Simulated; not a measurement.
# Exchange in EuO, computed in two ways

EuO, cubic, space group Fm3̄m (No. 225); a = 5.144 Å. Both sets of couplings belong to the same ferromagnetic state, computed with PBEsol+U (a plane-wave cutoff of 420 eV and 10 × 10 × 10 k-points), with U = 6 eV on Eu f. One comes from small turns of the moments, whose directions were held while everything else could respond; the other from the magnetic force theorem: the moments turn rigidly by small angles and nothing else responds. Energies follow E = −Σ J(ij) e(i)·e(j) with each pair counted twice, so J > 0 favours parallel moments.

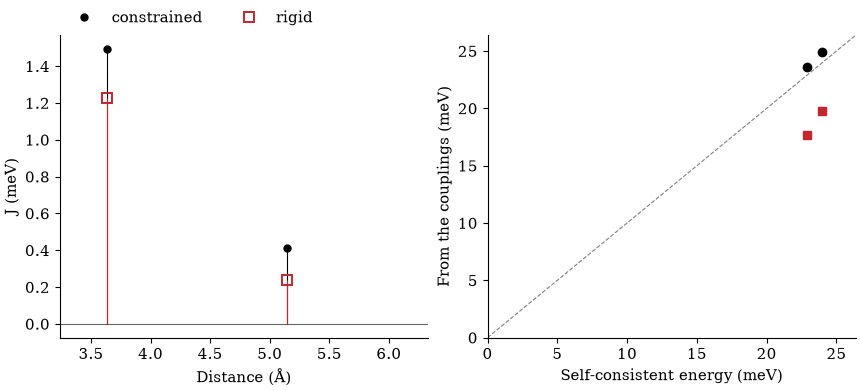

At 3.64 Å, where coupling is strongest, J is 1.49 meV with constrained and 1.23 meV with rigid moments. The second plot sets the energies of two other collinear orders, as the couplings predict them, against self-consistent runs (all per magnetic atom and from this state). The constrained set is off by 0.91 meV at most, the rigid one by 5.15 meV, and the constrained set is closer for every order. Rigid moments are the cheaper approximation; they can miss the size of a coupling and at times its sign. The measured Curie temperature is about 69 K (arXiv:1611.07465).

Measured cost of the runs behind these results (PBEsol+U, spin-polarised, EuO, cutoff 420 eV), all on 4 threads of Arm Neoverse N1, shared host:

| run | atoms | k-mesh | runs | wall time |
| --- | --- | --- | --- | --- |
| SCF | 4 | 10×5×10 | 1 | 8.4 s |
| SCF | 4 | 10×10×5 | 1 | 6.3 s |
| SCF, exchange couplings and bands, from a saved state | 2 | 10×10×10 | 2 | 6.9 to 66 s each |

Each time is that of one step. Some steps read the files of earlier runs, which need not all be listed here.
